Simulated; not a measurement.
# CHAlO (triplet): inputs that go wrong at a displaced geometry (v2)

2 inputs are run for CHAlO (triplet) as typed; the log has to tell whether the result can be used and what must change.

The runs use an electronic-structure code, Gaussian basis; the settings change from run to run.

24 further runs of the same task are left out: 5 that didn't finish, 19 set aside as unsound or not needed. Runs told in other sessions of the task aren't counted.

### 1 What is computed

The geometry is a PBE0/def2-TZVP stationary point (not a proven minimum) with its atoms shifted at random (size 0.100 Å).

4 atoms, charge 0, spin multiplicity 3.

Atoms are counted from 1 here; the program's logs count them from 0.

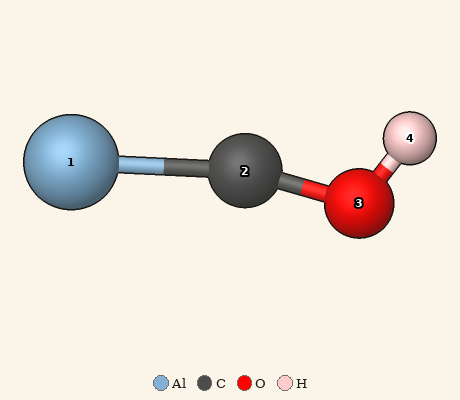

The geometry (aluminium light blue, carbon dark grey, oxygen red, hydrogen pink); atoms are numbered from 1 in the order of the file.

As a file:

```xyz
4

Al    0.06457   -0.13887    2.21094
C    -0.10034   -0.04356    0.29140
O    -0.02368   -0.29207   -1.00443
H     0.05945    0.47449   -1.49791
```

### 2 Try 1

Contents of in.yaml:

```yaml
crystal:
  periodic: [false, false, false]
  atoms:
    - {symbol: Al, position_ang: [0.064569, -0.138866, 2.210941]}
    - {symbol: C, position_ang: [-0.100338, -0.043555, 0.291399]}
    - {symbol: O, position_ang: [-0.023682, -0.292072, -1.004429]}
    - {symbol: H, position_ang: [0.059451, 0.474493, -1.497911]}
basis:
  gaussian: {orbitals: STO-3G}
magnetization: {spin_polarized: false, initial_magnetization: 2}
correlation: {method: ccsd_t, frozen_orbitals: {Al: 0}}
```

The run is started by

```console
dft run in.yaml --threads 1 --pin off --events-out ev --progress --plain --max-ram 2393MiB
```

The log of the run:

```text
Functional definition: HF
  name "HF"
  cite "Fock, Z. Phys. 61, 126 (1930) doi:10.1007/BF01340294"
  parent pbe
  exchange = exact_x
  correlation = 0
Error: "frozen_orbitals" has no count for C
```

Wall time 0.03 s (1 thread of AMD EPYC 9R45, shared host).

Diagnosis: The run was refused. The frozen-orbital counts are incomplete or too large. Fix: leave frozen_orbitals out, or give each element a count that its core has.

### 3 Try 2

Contents of in.yaml:

```yaml
crystal:
  periodic: [false, false, false]
  atoms:
    - {symbol: Al, position_ang: [0.064569, -0.138866, 2.210941]}
    - {symbol: C, position_ang: [-0.100338, -0.043555, 0.291399]}
    - {symbol: O, position_ang: [-0.023682, -0.292072, -1.004429]}
    - {symbol: H, position_ang: [0.059451, 0.474493, -1.497911]}
basis:
  gaussian: {orbitals: def2-SVP}
correlation: {method: sc_nevpt2, electrons: outside_noble_gas, active_space: {window: {electrons: 4, orbitals: 4}}}
magnetization: {spin_polarized: true, initial_magnetization: 2}
```

Launched as before.

The log of the run:

```text
Error: invalid value for `correlation.active_space`: it starts from restricted Hartree–Fock orbitals; set hamiltonian.xc: hf without magnetization.spin_polarized
```

Wall time 0.03 s (1 thread of AMD EPYC 9R45, shared host).

Diagnosis: The run was refused. An active space is asked on unrestricted orbitals. To mend it, drop spin_polarized: true.

### 4 Summary

```
try                   level    ended                                                  cause    time
  1  CCSD(T) on ROHF/STO-3G  refused  the frozen-orbital counts are incomplete or too large  0.03 s
  2    NEVPT2(4,4)/def2-SVP  refused      an active space is asked on unrestricted orbitals  0.03 s
```

2 refused.
